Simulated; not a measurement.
## Run report: HgF, single-point calculation

The run: single-point calculation of HgF (4 atoms in the cell). Method and program: DFT, PBE, plane waves, PAW, spin-orbit coupling.

The structure derives from an entry of the Crystallography Open Database. Figures and captions count atoms from 1; the log counts them from 0 in places.

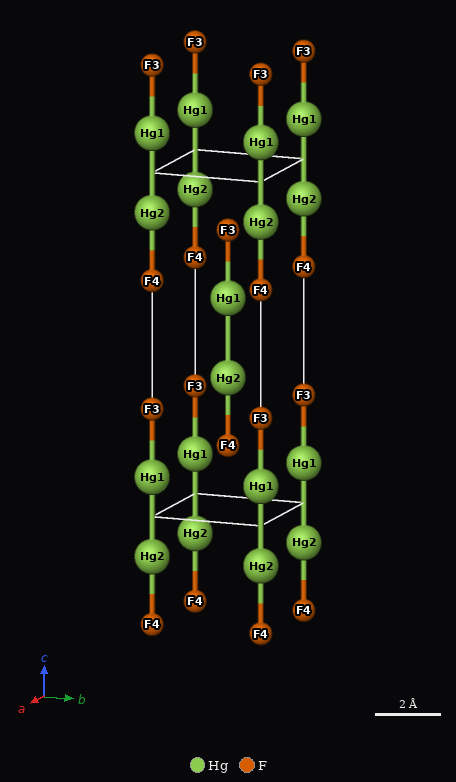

Figure 1. The input geometry (ball-and-stick view of the cell 2 times as large as that of the calculation, set on its symmetry axes, seen slightly off an axis; atoms are numbered from 1 in the order of the input).

### Input file
```yaml
crystal:
  lattice:
    - [-1.8234442577, 1.8234442577, 5.489257193]
    - [1.8234442577, -1.8234442577, 5.489257193]
    - [1.8234442577, 1.8234442577, -5.489257193]
  atoms:
    - { symbol: Hg, position: [0.1156500205, 0.1156500205, 0.0] }
    - { symbol: Hg, position: [0.8843499795, 0.8843499795, 0.0] }
    - { symbol: F, position: [0.3132747392, 0.3132747392, 0.0] }
    - { symbol: F, position: [0.6867252608, 0.6867252608, 0.0] }
basis:
  ecutwfc: 420
  ecutrho_ratio: 4
kpoints:
  mp_grid: { grid: [10, 10, 10] }
hamiltonian:
  xc: pbe
scf:
  occupations: { method: gaussian, width: 0.05 }
  convergence: { dr2_threshold: 1.0e-08 }
  eigensolver: { kind: davidson }
output:
  forces: true
  stress: true
magnetization:
  noncollinear: true
  spin_orbit: true
```

Machine: 8 threads of Arm Neoverse V1, 24 GiB of memory available, shared host.

Run as:
```bash
dft run input.yaml --threads 8 --pin off --max-ram 15360MiB --backend cpu --events-out ev --progress --plain --runs-dir out
```

### What the program printed
```
Warning: output.stress: scf.convergence.dr2_threshold = 1e-8 eV is looser than the 4e-10 eV advised for a printed stress (1e-10 eV for each atom of the cell: 4). What an SCF threshold leaves in a stress goes as its square root, and in the free energy as the threshold itself, and one threshold admits the most on a small cell: of the crystals measured, under no hybrid functional and no lock of the moments, on runs that ended without the residual-converged pass, on stresses that held no estimate of that error, the worst erred by over 100 MPa in a component at 1e-7 eV an atom and by under 5 at 1e-10. Set scf.convergence.dr2_threshold to 4e-10 eV or tighter. The threshold is an SCF's pass mark: one that does not reach it within its budget of iterations ends unconverged, or closes short of it on a stop that the run arms, and scf.convergence.dr2_threshold's page says what that costs each kind of run
basis.fft_grid_basis auto: the FFT boxes are laid along the combinations [[1, 0, 1], [0, 1, 1], [0, 0, 1]] of the cell's own vectors, 3.647, 3.647 and 6.065 Å long. The dense box has 25×25×45 points. Along the cell's own vectors, as sized, it would have 45×45×45, 3.24 times as many. Of the 16 symmetry operations that the crystal satisfies within crystal.symmetry.tolerance (time reversal apart; of a slab, those that keep its plane) the dense box along the cell's own vectors carries 16, and the one as laid loses 12 of those. basis.fft_grid_basis: typed keeps the cell's own vectors: state it where this run's energies or levels are differenced outside the engine with another run's, or held beside a run that keeps those vectors.
Engine: dft, aarch64-unknown-linux-gnu
Pseudopotentials: kind: paw_fr
Pseudopotential: Hg, paw_fr, valence charge 20, recommended cutoff 420 eV (normal), Hg.paw#standard-fr
Pseudopotential: F, paw_fr, valence charge 7, recommended cutoff 420 eV (normal), F.paw#standard-fr
Functional definition: PBE
  parameter kappa = 0.804
  parameter beta = 0.06672455060314922
  exchange = pbe_x(kappa = kappa, mu = beta*pi^2/3)
  correlation = pbe_c(beta = beta)
non-collinear run that drives no moment, with spin-orbit: no starting moment large enough to seed its density (crystal.atoms[].spin), no starting occupations that ask for one, no magnetisation constraint and no magnetic field, so the semilocal B_xc is pinned to zero
Crystal: 4 atoms, lattice volume = 73.006 Å³
Basis set: ecut = 420 eV, 1423 PW (Γ), FFT grids on a1+a3, a2+a3, a3, exchange–correlation on 50×50×90 points (8 copies of the dense FFT grid, shifted against one another)
Bands: 66, of which v1, the nominal top of the filled ones, is band 54 counted from 1 (53 counted from 0)
Symmetry: 16 space group operations + 16 with time reversal
Magnetic group: BNS 139.532 (UNI 1192), of the structure as read, at distance tolerance 4.2e-5 Å
k-points: 102 of 1000
Projection manifold: j_resolved (fully-relativistic pseudo-atomic orbitals)
Non-local potential: Hg, projectors of the file, l = 0: 3, l = 1: 4, l = 2: 4, l = 3: 2
Non-local potential: F, projectors of the file, l = 0: 2, l = 1: 4, l = 2: 2
PAW form: soft (Blöchl's): semilocal exchange-correlation on the pseudo side does not see the compensation charge
PAW one-centre angular grid: Hg, 590 points (default); XC on 64 Gauss nodes
PAW one-centre angular grid: F, 110 points (default); XC on 64 Gauss nodes
Initial density: superposition of atomic densities (chi_scale 0.1, normalization cell, long waves kept (reshape's long-wave potential 0.75 eV rms))
Initial wavefunctions: pseudopotential atomic-orbital guess
Functional: x = pbe(κ = 0.804, μ = 0.2195149727645171), c = pbe(β = 0.06672455060314922)
SCF iter   1: F=—  HF=-29335.751762 eV  |F-HF|=—  |Δ(HF+E_count)|=         —  Δρ=2.70e-1  dr2=6.40e1  dr2_m=0.00e0 (ungated)  ethr=1.00e-1  |M|=0.00e0 ∫|m|=0.00e0 μB  |m|>n=0.0e0 m-floor=0.0e0 τ_xc=0.0e0  β_m=0.30  ⟨swp⟩=5.3  Hψ=23078  notcnv=0
preconditioner: auto → Kerker (q_TF=auto, 2.595 Å⁻¹)  [metal: Δε(μ)=0.012 eV  Ē_g=13.297 eV  σ=0.050 eV  W_gap=0.14  n_scr=24 (ndim 8)  ℏωp=26.8 eV  f_vac=0.096  D(μ)=0.62/eV (n_scr^D=2)]
spin=Noncollinear: Kerker preconditioning applied to the charge; magnetization (m_x, m_y, m_z) channels mix plain (no charge-response kernel on spin).
SCF iter   2: F=—  HF=-29326.441307 eV  |F-HF|=—  |Δ(HF+E_count)|=    9.31e0  Δρ=7.36e-2  dr2=9.91e0  dr2_m=0.00e0 (ungated)  ethr=1.00e-1  |M|=0.00e0 ∫|m|=0.00e0 μB  |m|>n=0.0e0 m-floor=0.0e0 τ_xc=0.0e0  β_m=0.35  ⟨swp⟩=2.9  Hψ=13751  notcnv=0
preconditioner: auto → Resta (q_TF=auto, 2.595 Å⁻¹)  ε∞=5.0  [insulator: Δε(μ)=1.044 eV  Ē_g=13.462 eV  σ=0.050 eV  W_gap=1.00  n_scr=24 (ndim 8)  ℏωp=26.8 eV  f_vac=0.097  D(μ)=0.00/eV (n_scr^D=0)  ε∞_Penn≈5.0]
spin=Noncollinear: Resta preconditioning applied to the charge; magnetization (m_x, m_y, m_z) channels mix plain (no charge-response kernel on spin).
SCF iter   3: F=—  HF=-29324.829506 eV  |F-HF|=—  |Δ(HF+E_count)|=    1.61e0  Δρ=3.76e-2  dr2=2.84e0  dr2_m=0.00e0 (ungated)  ethr=1.84e-2  |M|=0.00e0 ∫|m|=0.00e0 μB  |m|>n=0.0e0 m-floor=0.0e0 τ_xc=0.0e0  β_m=0.64  ⟨swp⟩=3.9  Hψ=15782  notcnv=0  defer=67
iter 4 solved again at ethr=1.48e-4 eV; its pass at ethr=5.27e-3 eV (dr2=7.97e-2 eV) is discarded
SCF iter   4: F=—  HF=-29323.986400 eV  |F-HF|=—  |Δ(HF+E_count)|=   8.43e-1  Δρ=1.09e-2  dr2=8.11e-2  dr2_m=0.00e0 (ungated)  ethr=1.48e-4  |M|=0.00e0 ∫|m|=0.00e0 μB  |m|>n=0.0e0 m-floor=0.0e0 τ_xc=0.0e0  β_m=0.73  ⟨swp⟩=3.1  Hψ=32054  notcnv=0  defer=66
SCF iter   5: F=—  HF=-29323.978968 eV  |F-HF|=—  |Δ(HF+E_count)|=   7.43e-3  Δρ=3.62e-3  dr2=2.63e-2  dr2_m=0.00e0 (ungated)  ethr=1.48e-4  |M|=0.00e0 ∫|m|=0.00e0 μB  |m|>n=0.0e0 m-floor=0.0e0 τ_xc=0.0e0  β_m=0.77  ⟨swp⟩=3.5  Hψ=16993  notcnv=0  defer=56
SCF iter   6: F=—  HF=-29323.976803 eV  |F-HF|=—  |Δ(HF+E_count)|=   2.16e-3  Δρ=1.56e-3  dr2=4.32e-3  dr2_m=0.00e0 (ungated)  ethr=4.88e-5  |M|=0.00e0 ∫|m|=0.00e0 μB  |m|>n=0.0e0 m-floor=0.0e0 τ_xc=0.0e0  β_m=0.88  ⟨swp⟩=2.5  Hψ=13565  notcnv=0  defer=53
SCF iter   7: F=—  HF=-29323.977647 eV  |F-HF|=—  |Δ(HF+E_count)|=   8.44e-4  Δρ=5.80e-4  dr2=4.14e-4  dr2_m=0.00e0 (ungated)  ethr=8.00e-6  |M|=0.00e0 ∫|m|=0.00e0 μB  |m|>n=0.0e0 m-floor=0.0e0 τ_xc=0.0e0  β_m=0.87  ⟨swp⟩=3.2  Hψ=17013  notcnv=0  defer=26
SCF iter   8: F=—  HF=-29323.977584 eV  |F-HF|=—  |Δ(HF+E_count)|=   6.27e-5  Δρ=1.43e-4  dr2=2.00e-5  dr2_m=0.00e0 (ungated)  ethr=7.67e-7  |M|=0.00e0 ∫|m|=0.00e0 μB  |m|>n=0.0e0 m-floor=0.0e0 τ_xc=0.0e0  β_m=0.94  ⟨swp⟩=3.0  Hψ=14967  notcnv=0  defer=4
SCF iter   9: F=—  HF=-29323.977600 eV  |F-HF|=—  |Δ(HF+E_count)|=   1.60e-5  Δρ=3.71e-5  dr2=1.22e-6  dr2_m=0.00e0 (ungated)  ethr=3.70e-8  |M|=0.00e0 ∫|m|=0.00e0 μB  |m|>n=0.0e0 m-floor=0.0e0 τ_xc=0.0e0  β_m=0.97  ⟨swp⟩=3.0  Hψ=15687  notcnv=0
SCF iter  10: F=—  HF=-29323.977602 eV  |F-HF|=—  |Δ(HF+E_count)|=   1.47e-6  Δρ=1.12e-5  dr2=8.29e-8  dr2_m=0.00e0 (ungated)  ethr=2.25e-9  |M|=0.00e0 ∫|m|=0.00e0 μB  |m|>n=0.0e0 m-floor=0.0e0 τ_xc=0.0e0  β_m=0.98  ⟨swp⟩=3.0  Hψ=15792  notcnv=0
SCF iter  11: F=-29323.977602 eV  HF=-29323.977602 eV  |F-HF|=1.61e-8  |Δ(HF+E_count)|=   1.78e-7  Δρ=3.45e-6  dr2=8.57e-9  dr2_m=0.00e0 (ungated)  ethr=1.53e-10  |M|=0.00e0 ∫|m|=0.00e0 μB  |m|>n=0.0e0 m-floor=0.0e0 τ_xc=0.0e0  ⟨swp⟩=3.0  Hψ=14854  notcnv=0
SCF 1 converged in 11 iterations: F = -29323.977602 eV  dr2 = 8.57e-9
  Residual-converged pass: ⟨swp⟩=3.0  Hψ=13961  notcnv=0  max |occ|·‖R‖ = 2.1e-6 eV (tolerance 2.1e-6 eV)  dr2=8.44e-9  dr2_m=0.00e0 (ungated)  dr2_onsite=2.50e-10  max |Δocc| = 2.8e-99
  greatest PAW one-centre occupation: 1.000 electrons in one spin orbital (limit 2), on the Hg atom at site 1 (counted from 0), in its partial waves of l = 0
```

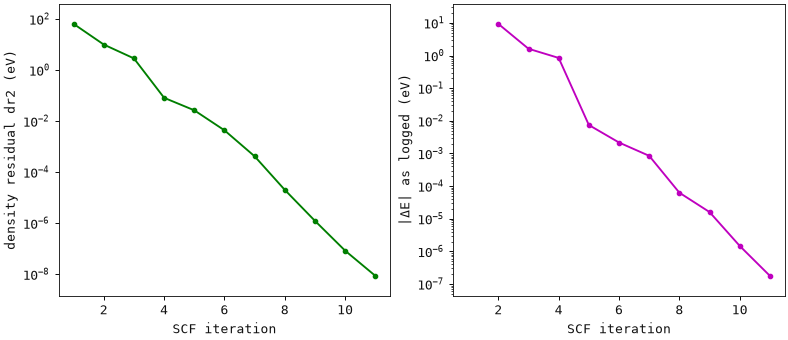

Figure 2. Convergence of the self-consistent field: density residual dr2 and size of the energy change against the SCF iteration. The residual falls at every step.

```
SCF converged after 11 iterations
Magnetization: |M| = 0.0000 μB,  M = (+0.0000, +0.0000, +0.0000) μB
Absolute magnetization: 0.0000 μB (∫|m|)
  site 0: m = (+0.0000, +0.0000, +0.0000) μB, |m| = 0.0000 μB  (R = 0.89 Å)
  site 1: m = (+0.0000, +0.0000, +0.0000) μB, |m| = 0.0000 μB  (R = 0.89 Å)
  site 2: m = (+0.0000, +0.0000, +0.0000) μB, |m| = 0.0000 μB  (R = 0.89 Å)
  site 3: m = (+0.0000, +0.0000, +0.0000) μB, |m| = 0.0000 μB  (R = 0.89 Å)
Free energy (F): -29323.977602 eV
Harris-Foulkes:  -29323.977602 eV  (|F-HF|=1.61e-8)
Internal energy: -29323.977602 eV  (E = F + TS)
E sigma→0 (E₀):  -29323.977602 eV
Fermi energy:    8.807001 eV
--- Per-component energies (eV) ---
  E_band       = -975.999976
  E_kinetic    = 1619.565421
  E_local      = -6865.646407  (includes V_loc(G=0)·N_el)
  E_nonlocal   = 264.039291
  E_hartree    = 2867.429820
  E_xc         = -599.538534
  E_vxc        = -727.839871  (∫ρ·V_xc dr)
  E_paw        = -20350.023337  (= ΣΔE_a)
  E_vpaw       = -1000.983048  (= ΣTr[D̂ρ^β])
  E_aug_tail   = 0.005756  (compensation charges beyond the density's cutoff)
  E_ewald      = -6259.809612
  E_smearing   = -0.000000  (= −TS)
  E_closure    = 0.000000  (closes the sum)
  Σ components = -29323.977602   (vs F -29323.977602, Δ=0.00e0)
--- Forces (eV/Å), atoms counted from 1 ---
  atom   1  Hg    -0.00000000    -0.00000000    -0.02647609
  atom   2  Hg     0.00000000     0.00000000     0.02647609
  atom   3  F     -0.00000000    -0.00000000    -0.08133904
  atom   4  F      0.00000000     0.00000000     0.08133904
  max |Σ_I F_I| component: 1.39e-17 eV/Å
--- Stress (GPa, compression-positive) ---
        3.637640      -0.000000      -0.000000
       -0.000000       3.637640       0.000000
       -0.000000       0.000000       2.614043
  P = ⅓ Tr σ = 3.2964 GPa (32.964 kbar)
```

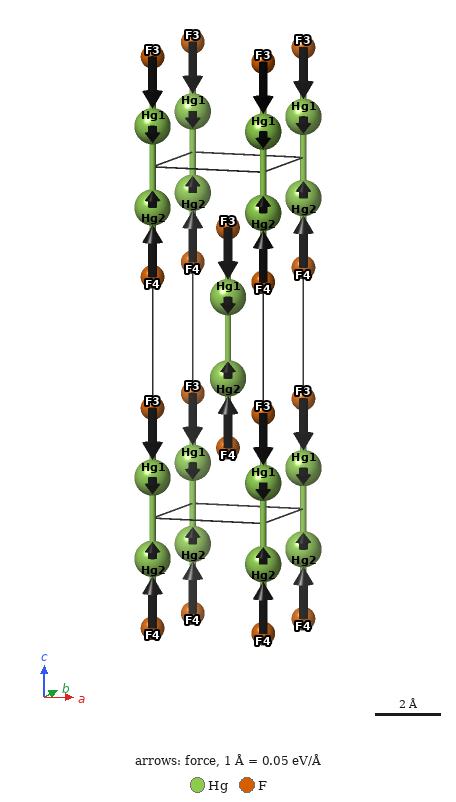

Figure 3. Forces on the atoms as black arrows (ball-and-stick view of the cell 2 times as large as that of the calculation, set on its symmetry axes, seen slightly off an axis; atoms are numbered from 1 in the order of the input). The largest act on F3, F4 (0.08 eV/Å); Hg1, Hg2 (0.03 eV/Å). The geometry is not a stationary point of this energy.

### Summary

| quantity | value |
| --- | --- |
| outcome | converged |
| space group (tolerance 0.01 Å) | I4/mmm (139) |
| electrons treated | 54 |
| free energy | −29323.9776 eV |
| Fermi energy | 8.807 eV |
| net moment of the cell | 0.00 μB |
| integrated absolute moment | 0.00 μB |
| pressure | 3.30 GPa |
| largest force (length of the vector) | 0.081 eV/Å |
| wall time | 29 s (CPU time 3.8 min) |
| peak memory | 1.1 GiB |

### Remarks

Settings chosen away from the usual ones: scf.convergence.dr2_threshold = 1e-08, scf.eigensolver.kind = "davidson". Warnings of the run: the SCF threshold is looser than advised for the printed stress.
